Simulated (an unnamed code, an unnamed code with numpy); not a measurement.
# C (Diamond): strain of the first free axis against imposed strain, fitted and tested on a withheld row

System: C (Diamond), 2 C in the cell. From the study “C (Diamond) under uniaxial strain along [110]”.

Method: DFT r2SCAN, scalar-relativistic, plane waves, PAW; PAW set soft_1 (unnamed code). Settings shared by all rows: cutoff 500 eV, 8×8×8 k-mesh. Under compression the gap changes by -81 meV for each per cent of compression (line through 5 points, worst residual 3 meV). Under tension the gap changes by -196 meV for each per cent of tension (line through 5 points, worst residual 3 meV). The strain splits the valence top: the next level lies 27 meV below it at -1 % and 85 meV below it at +1 %. Without spin–orbit coupling, spacings that are not well above its splitting, and the hole masses, are not those of the real crystal. Semilocal functionals usually give gaps that are too small, and light masses that are too light along with them.

Strain along [110] imposed, the two axes across it free; first free axis [1-10], second [001].

The table, with one value held back:

```csv
imposed strain,strain of the first free axis
-0.02,0.00025
-0.015,0.00021
-0.01,0.00014
-0.005,0.00007
0,0.00000
0.005,-0.00007
0.01,-0.00014
0.015,-0.00021
0.02,?
```

Q: Choose a law, fit it, and give the withheld strain of the first free axis (imposed strain = 0.02).

**Law.** Within linear elasticity a free axis answers in proportion to the imposed strain x; a constant takes up the residual stress of the start and a quadratic term the anharmonic part. In symbols, η = c0 + c1 x + c2 x².

**Fit.** Least squares on 8 rows gives c0 = 3.7500e-6, c1 = -0.01375 and c2 = -0.05.

```csv
imposed strain,computed,fit,computed − fit
-0.02,0.00025,0.000259,-0.000009
-0.015,0.00021,0.000199,0.000011
-0.01,0.00014,0.000136,0.000004
-0.005,0.00007,0.000071,-0.000001
0,0.00000,0.000004,-0.000004
0.005,-0.00007,-0.000066,-0.000004
0.01,-0.00014,-0.000139,-0.000001
0.015,-0.00021,-0.000214,0.000004
```

The ratio is c1 = -0.0138.

**Prediction.** At imposed strain = 0.02 the law predicts -0.000291. The computed value is -0.00031, 0.000019 below the prediction (6.4 % of it). The row lies beyond the fitted rows, so this is an extrapolation. The miss is 3.3 times the rms residual of the fit, 0.000006.

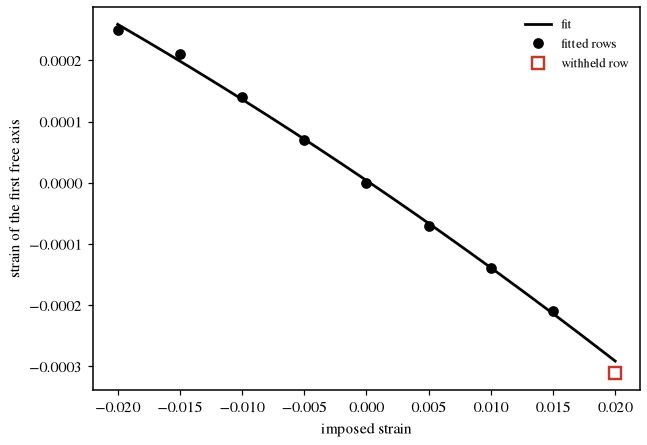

The rows, the fitted law and the withheld row.

Measured cost of this study's runs, whether or not they are used above (unnamed code, r2SCAN, C, 2 atoms, k-mesh 8×8×8, cutoff 500 eV), all on 4 threads of Intel Xeon at 2.70GHz, shared host:

| run | dense mesh | runs | wall time |
| --- | --- | --- | --- |
| SCF | – | 2 | 0.47 to 0.65 s each |
| cell relaxation | – | 2 | 1 to 1.6 s each |
| SCF, dense-mesh levels and bands, from a saved state | 16×16×16 | 1 | 1.1 s |
| SCF and states at listed k-points, from a saved state | – | 21 | 0.57 to 1.4 s each |
| relaxation of atoms | – | 19 | 2.4 to 6.7 s each |
| SCF, dense-mesh levels and bands, from a saved state | 8×8×8 | 8 | 1.1 to 1.5 s each |

Each time is that of one step. Some steps read the files of earlier runs, which need not all be listed here.

[Launcher and loader lines and one remark on files are left out of these logs.]

[Logs are printed without paths, hosts, clocks, repeated set-up lines and the standing remarks that a program may print on its own settings, such as how far it seeks lower states.]

[Hosts, paths, dates, database ids (printed as entryN), source tags and the programs' standing remarks are cut or masked in the printed files.]
